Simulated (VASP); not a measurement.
# Band structure of PbF₂

Fluorocronite (PbF₂) (space group Fm3̄m, No. 225), with a = 5.931 Å. The plot shows bands calculated in VASP with the r²SCAN functional and spin–orbit coupling (a plane-wave cutoff of 460 eV and 6 × 6 × 6 k-points). Dots are the computed points. Zero is the top of the valence band.

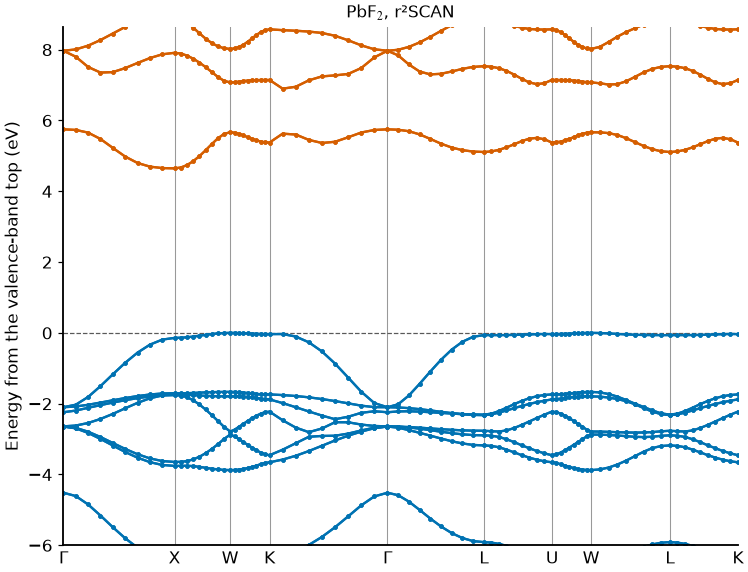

On the lines shown, the highest filled state is at W, the lowest empty one at X. That makes an indirect gap of 4.65 eV. Vertical transitions start at 4.79 eV, at X. The top valence bands (6 of them) reach down to −3.9 eV.

Run time: 6 min on 4 MPI ranks of AMD EPYC 7R43 (Zen 3), shared host (VASP, SCF and bands, r2SCAN, spin-orbit, PbF2, 3 atoms, k-mesh 6×6×6, cutoff 460 eV).
